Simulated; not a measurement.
**Geometry relaxation, with input and output: C$_{6}$Ga (charge +1)**

- system: C$_{6}$Ga, charge +1
- method: RKS r2SCAN-D4/def2-SVP

The geometry: GFN1-xTB start. Figures and captions count atoms from 1; the log counts them from 0 in places.

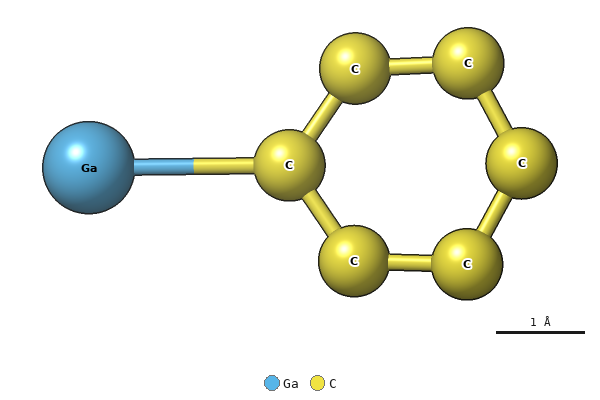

**Figure 1.** The input geometry (ball-and-stick view, seen on its broad side). Sticks mark near contacts. Bond lengths as drawn: C–C 1.31 to 1.35 Å and C–Ga 2.31 Å.

**Input file**
```yaml
crystal:
  periodic: [false, false, false]
  atoms:
    - {symbol: Ga, position_ang: [-0.348910, -3.148670, -0.048340]}
    - {symbol: C, position_ang: [1.089450, -0.230240, -0.022720]}
    - {symbol: C, position_ang: [0.208380, 1.815080, 0.076120]}
    - {symbol: C, position_ang: [-0.102470, -0.852130, -0.064580]}
    - {symbol: C, position_ang: [-1.015920, 1.328730, 0.041030]}
    - {symbol: C, position_ang: [1.287960, 1.060010, 0.041320]}
    - {symbol: C, position_ang: [-1.118480, 0.027230, -0.022840]}
basis:
  gaussian: {orbitals: def2-SVP}
total_charge: 1
hamiltonian: {xc: r2scan, dispersion: d4}
scf: {lower_state_search: "off"}
output: {orbitals: {seedname: orbitals}}
relax: {f_tol: 0.02, max_steps: 100}
```

Command:
```bash
dft run in.yaml --threads 4 --pin off --events-out ev --progress --plain --max-ram 4787MiB
```

**Output**
```
Functional definition: r2SCAN
  name "r2SCAN"
  cite "Furness, Kaplan, Ning, Perdew & Sun, J. Phys. Chem. Lett. 11, 8208 (2020) doi:10.1021/acs.jpclett.0c02405"
  cite "Furness, Kaplan, Ning, Perdew & Sun, J. Phys. Chem. Lett. 11, 9248 (2020) doi:10.1021/acs.jpclett.0c03077"
  parent r2scan
  parameter k0 = 0.174
  parameter k1 = 0.065
  parameter a1 = 4.9479
  exchange = r2scan_x(k0 = k0, k1 = k1, a1 = a1)
  correlation = r2scan_c
these checks for a lower state are left out or cut short: stability, starts, cluster_reference, orbital_swaps, neighbouring_geometries, increment
1303 factors; their error is unknown
mean field evaluation 1: about -58528.0700 eV, gradient 9.4e1 eV
mean field evaluation 2: about -58017.6788 eV, gradient 3.8e2 eV
mean field evaluation 4: about -58566.4026 eV, gradient 1.6e1 eV
mean field evaluation 8: about -58567.0042 eV, gradient 2.6e0 eV
mean field evaluation 16: about -58566.9512 eV, gradient 2.3e-1 eV
mean field evaluation 32: about -58566.9513 eV, gradient 8.4e-6 eV
mean field -58566.95127160 eV, -2152.2957611259 hartree, gradient 8.4e-6 eV, S^2 0.000000; 0 other end points of the search recorded, 0 dependent functions left out
the calculation of the forces begins
reference -58566.95128216 eV, -2152.2957615140 hartree; 33, 33 occupied and 83, 83 virtual orbitals, 1303 factors
relax step   1: F+E_penalty+E_count = -58567.01113049 eV  Δ(F+E_penalty+E_count) = +0.000e0 eV  max|allowed force component| = 1.378e0 eV/Å  Δτ_max = 0.0000 Å  (28 SCF iters, accepted)
these checks for a lower state are left out or cut short: stability, starts, cluster_reference, orbital_swaps, neighbouring_geometries, increment
1303 factors; their error is unknown
mean field -58567.03099622 eV, -2152.2986909515 hartree, gradient 2.3e-6 eV, S^2 0.000000; 0 other end points of the search recorded, 0 dependent functions left out
the calculation of the forces begins
reference -58567.03100673 eV, -2152.2986913379 hartree; 33, 33 occupied and 83, 83 virtual orbitals, 1303 factors
relax step   2: F+E_penalty+E_count = -58567.09082847 eV  Δ(F+E_penalty+E_count) = -7.970e-2 eV  max|allowed force component| = 1.254e0 eV/Å  Δτ_max = 0.0316 Å  (24 SCF iters, accepted)
these checks for a lower state are left out or cut short: stability, starts, cluster_reference, orbital_swaps, neighbouring_geometries, increment
1303 factors; their error is unknown
mean field -58567.40161922 eV, -2152.3123110959 hartree, gradient 3.3e-6 eV, S^2 0.000000; 0 other end points of the search recorded, 0 dependent functions left out
the calculation of the forces begins
reference -58567.40162959 eV, -2152.3123114766 hartree; 33, 33 occupied and 83, 83 virtual orbitals, 1303 factors
relax step   3: F+E_penalty+E_count = -58567.46100434 eV  Δ(F+E_penalty+E_count) = -3.702e-1 eV  max|allowed force component| = 3.303e0 eV/Å  Δτ_max = 0.1949 Å  (28 SCF iters, accepted)
these checks for a lower state are left out or cut short: stability, starts, cluster_reference, orbital_swaps, neighbouring_geometries, increment
1303 factors; their error is unknown
mean field -58567.73117648 eV, -2152.3244221016 hartree, gradient 2.6e-6 eV, S^2 0.000000; 0 other end points of the search recorded, 0 dependent functions left out
the calculation of the forces begins
reference -58567.73118719 eV, -2152.3244224953 hartree; 33, 33 occupied and 83, 83 virtual orbitals, 1303 factors
relax step   4: F+E_penalty+E_count = -58567.78885966 eV  Δ(F+E_penalty+E_count) = -3.279e-1 eV  max|allowed force component| = 6.710e-1 eV/Å  Δτ_max = 0.1651 Å  (29 SCF iters, accepted)
these checks for a lower state are left out or cut short: stability, starts, cluster_reference, orbital_swaps, neighbouring_geometries, increment
1303 factors; their error is unknown
mean field -58567.75376806 eV, -2152.3252523269 hartree, gradient 1.5e-6 eV, S^2 0.000000; 0 other end points of the search recorded, 0 dependent functions left out
the calculation of the forces begins
reference -58567.75377892 eV, -2152.3252527261 hartree; 33, 33 occupied and 83, 83 virtual orbitals, 1303 factors
relax step   5: F+E_penalty+E_count = -58567.81000443 eV  Δ(F+E_penalty+E_count) = -2.114e-2 eV  max|allowed force component| = 3.073e-1 eV/Å  Δτ_max = 0.0710 Å  (24 SCF iters, accepted)
these checks for a lower state are left out or cut short: stability, starts, cluster_reference, orbital_swaps, neighbouring_geometries, increment
1303 factors; their error is unknown
mean field evaluation 64: about -58567.8186 eV, gradient 8.6e-3 eV
mean field -58567.75614606 eV, -2152.3253397168 hartree, gradient 2.7e-6 eV, S^2 0.000000; 0 other end points of the search recorded, 0 dependent functions left out
the calculation of the forces begins
reference -58567.75615692 eV, -2152.3253401160 hartree; 33, 33 occupied and 83, 83 virtual orbitals, 1303 factors
relax step   6: F+E_penalty+E_count = -58567.81270382 eV  Δ(F+E_penalty+E_count) = -2.699e-3 eV  max|allowed force component| = 3.687e-2 eV/Å  Δτ_max = 0.0126 Å  (24 SCF iters, accepted)
these checks for a lower state are left out or cut short: stability, starts, cluster_reference, orbital_swaps, neighbouring_geometries, increment
1303 factors; their error is unknown
mean field -58567.75619992 eV, -2152.3253416963 hartree, gradient 1.4e-6 eV, S^2 0.000000; 0 other end points of the search recorded, 0 dependent functions left out
the calculation of the forces begins
reference -58567.75621078 eV, -2152.3253420952 hartree; 33, 33 occupied and 83, 83 virtual orbitals, 1303 factors
relax step   7: F+E_penalty+E_count = -58567.81278600 eV  Δ(F+E_penalty+E_count) = -8.218e-5 eV  max|allowed force component| = 7.944e-3 eV/Å  Δτ_max = 0.0057 Å  (24 SCF iters, accepted)
```

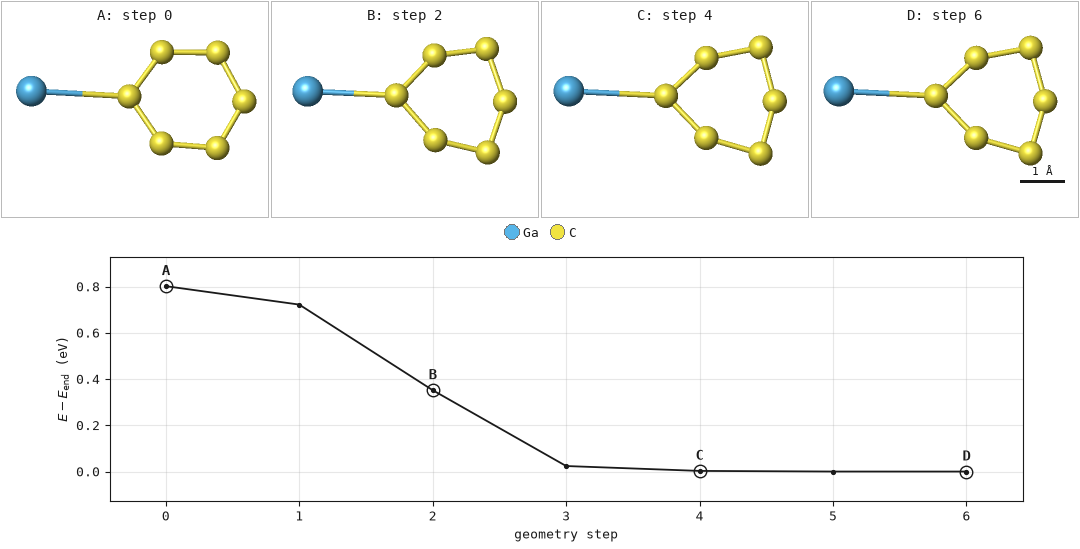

**Figure 2.** Frames of the relaxation (ball-and-stick view, seen at a tilt) above the curves, on which the letters mark them (the first geometry is step 0 here and step 1 in the log).

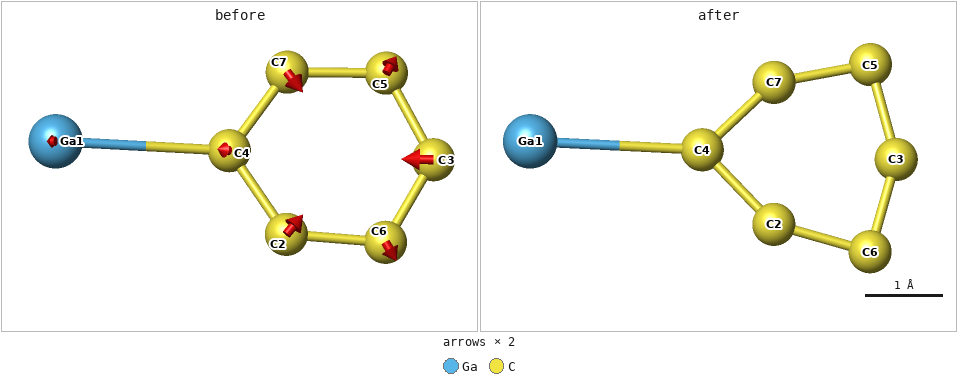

**Figure 3.** Before (left) and after (right) the relaxation, at one scale (ball-and-stick view, seen at a tilt). The red arrows give the displacements, magnified 2 times. The energy falls by 0.802 eV in 6 geometry steps. Largest force component: 1.4 eV/Å at the start, 0.0079 eV/Å at the end. C3 moves most after the best rigid fit: 0.21 Å. Largest moves by element: C 0.21 Å, Ga 0.07 Å. Among the contacts that change: Ga1–C4 2.310 → 2.275 Å, C4–C7 1.344 → 1.358 Å, C2–C4 1.345 → 1.358 Å, C3–C5 1.318 → 1.328 Å. Among the angles that change: C5–C3–C6 123.3° → 150.0°, C2–C6–C3 116.3° → 91.4°, C4–C2–C6 126.3° → 147.9°. (Atoms are counted from 1 in the order of the input.)

```
Total energy: -58567.81279686 eV, -2152.3274215952 hartree
Atom 0 at    -0.364854    -3.199681    -0.090487 Å, force    -0.000111    -0.003991     0.001304 eV/Å
Atom 1 at     0.967261    -0.109229     0.001775 Å, force    -0.001767     0.001498    -0.000710 eV/Å
Atom 2 at     0.182793     1.607310     0.042399 Å, force     0.001966    -0.002883     0.000710 eV/Å
Atom 3 at    -0.106755    -0.940509    -0.022514 Å, force     0.003452     0.007944    -0.001690 eV/Å
Atom 4 at    -1.130246     1.410568     0.033477 Å, force    -0.002269    -0.001938     0.000533 eV/Å
Atom 5 at     1.418116     1.120667     0.033833 Å, force     0.004009    -0.001325     0.000578 eV/Å
Atom 6 at    -0.966307     0.110884     0.001507 Å, force    -0.005281     0.000696    -0.000724 eV/Å
Dipole moment:    -0.039642    -0.349488    -0.010034 e Å
Checks for a lower state left out: stability, starts, cluster_reference, orbital_swaps, neighbouring_geometries, increment
```

**Trajectory as extended XYZ (Å, eV, eV/Å), 7 frames, from step=1 to step=7**
```
7
Properties=species:S:1:pos:R:3:forces:R:3 step=1 energy=-58567.01113
Ga   -0.3489   -3.1487   -0.0483    0.0096   0.1887  -0.0214
C     1.0895   -0.2302   -0.0227   -0.5248   1.3777   0.0511
C     0.2084    1.8151    0.0761   -0.1635  -1.3708  -0.0779
C    -0.1025   -0.8521   -0.0646   -0.0821  -0.9830   0.0192
C    -1.0159    1.3287    0.0410   -0.7659  -0.1249  -0.0104
C     1.2880    1.0600    0.0413    0.7179  -0.3023  -0.0114
C    -1.1185    0.0272   -0.0228    0.8087   1.2147   0.0507
7
Properties=species:S:1:pos:R:3:forces:R:3 step=2 energy=-58567.09083
Ga   -0.3518   -3.1210   -0.0632    0.0058   0.0837  -0.0104
C     1.0866   -0.2216   -0.0149   -0.7605   0.7898   0.0342
C     0.2039    1.7916    0.0657   -0.1406  -1.2542  -0.0843
C    -0.0993   -0.8596   -0.0445   -0.1068  -1.0716  -0.0313
C    -1.0264    1.3234    0.0359   -0.7971   0.5152   0.0282
C     1.2967    1.0572    0.0361    0.8934   0.3310   0.0288
C    -1.1097    0.0299   -0.0151    0.9057   0.6063   0.0349
7
Properties=species:S:1:pos:R:3:forces:R:3 step=3 energy=-58567.46100
Ga   -0.3715   -2.9760   -0.1661   -0.1121  -1.2391  -0.0855
C     1.0323   -0.1429    0.0423   -2.1252  -3.1247   0.1683
C     0.1736    1.6163   -0.0141    0.1718  -0.5581   0.0345
C    -0.0856   -0.9501    0.0856    0.1781   1.5935  -0.0811
C    -1.1170    1.3234    0.0055   -0.4336   3.0568  -0.0982
C     1.3837    1.0658    0.0055    0.9141   3.3030  -0.1096
C    -1.0154    0.0635    0.0413    1.4069  -3.0315   0.1716
7
Properties=species:S:1:pos:R:3:forces:R:3 step=4 energy=-58567.78886
Ga   -0.3703   -3.1290   -0.1040   -0.0194  -0.2822  -0.0019
C     0.9859   -0.1263    0.0105   -0.0490   0.3120   0.0015
C     0.1772    1.5981    0.0299    0.1020   0.2609   0.0321
C    -0.0973   -0.9381   -0.0036   -0.0089  -0.2956  -0.0060
C    -1.1228    1.3906    0.0277   -0.6710  -0.0428  -0.0080
C     1.4030    1.1148    0.0289    0.6030  -0.2133  -0.0129
C    -0.9757    0.0900    0.0105    0.0433   0.2610  -0.0047
7
Properties=species:S:1:pos:R:3:forces:R:3 step=5 energy=-58567.81000
Ga   -0.3670   -3.1997   -0.0976    0.0028   0.0098   0.0056
C     0.9689   -0.1070    0.0057   -0.0702  -0.0230   0.0008
C     0.1809    1.5982    0.0378   -0.0030   0.0553   0.0031
C    -0.1052   -0.9407   -0.0136    0.0089   0.0635  -0.0097
C    -1.1387    1.4134    0.0308    0.3073  -0.0672   0.0015
C     1.4252    1.1226    0.0313   -0.2765   0.0090   0.0001
C    -0.9641    0.1132    0.0056    0.0306  -0.0474  -0.0014
7
Properties=species:S:1:pos:R:3:forces:R:3 step=6 energy=-58567.81270
Ga   -0.3650   -3.2049   -0.0883    0.0016   0.0176   0.0004
C     0.9671   -0.1090    0.0008    0.0160   0.0268  -0.0053
C     0.1829    1.6084    0.0434   -0.0050   0.0074   0.0080
C    -0.1069   -0.9394   -0.0260   -0.0016  -0.0369   0.0077
C    -1.1298    1.4118    0.0345   -0.0216  -0.0202  -0.0021
C     1.4174    1.1212    0.0349    0.0357  -0.0206  -0.0025
C    -0.9657    0.1119    0.0007   -0.0251   0.0259  -0.0062
7
Properties=species:S:1:pos:R:3:forces:R:3 step=7 energy=-58567.81279
Ga   -0.3649   -3.1997   -0.0905   -0.0001  -0.0040   0.0013
C     0.9673   -0.1092    0.0018   -0.0018   0.0015  -0.0007
C     0.1828    1.6073    0.0424    0.0020  -0.0029   0.0007
C    -0.1068   -0.9405   -0.0225    0.0035   0.0079  -0.0017
C    -1.1302    1.4106    0.0335   -0.0023  -0.0019   0.0005
C     1.4181    1.1207    0.0338    0.0040  -0.0013   0.0006
C    -0.9663    0.1109    0.0015   -0.0053   0.0007  -0.0007
```

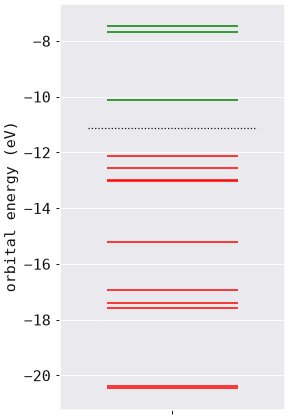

**Figure 4.** Orbital energies near the frontier; the dotted line parts filled from empty levels, and levels within 0.02 eV of each other stand side by side. Highest filled −12.12 eV, lowest empty −10.13 eV, 1.99 eV apart.

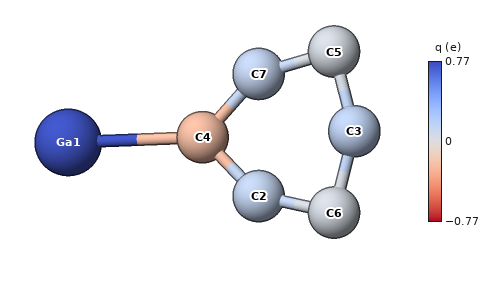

**Figure 5.** Mulliken charges, as the colour of each atom (ball-and-stick view, seen at a tilt; atoms are numbered from 1 in the order of the input; Mulliken charges depend strongly on the basis). By element: Ga +0.73 and C −0.22 to +0.15 e.

**Key numbers**

```csv
quantity,value
outcome,converged
total energy,−58567.8128 eV
mean-field energy,−58567.7562 eV
dispersion energy,−0.0566 eV
HOMO,−12.12 eV
LUMO,−10.13 eV
largest force (length of the vector) at the end,0.009 eV/Å
hardware,"4 threads of Arm Neoverse N1, 23 GiB of memory available, shared host"
wall time,19 s (CPU time 68 s)
peak memory,0.17 GiB
```
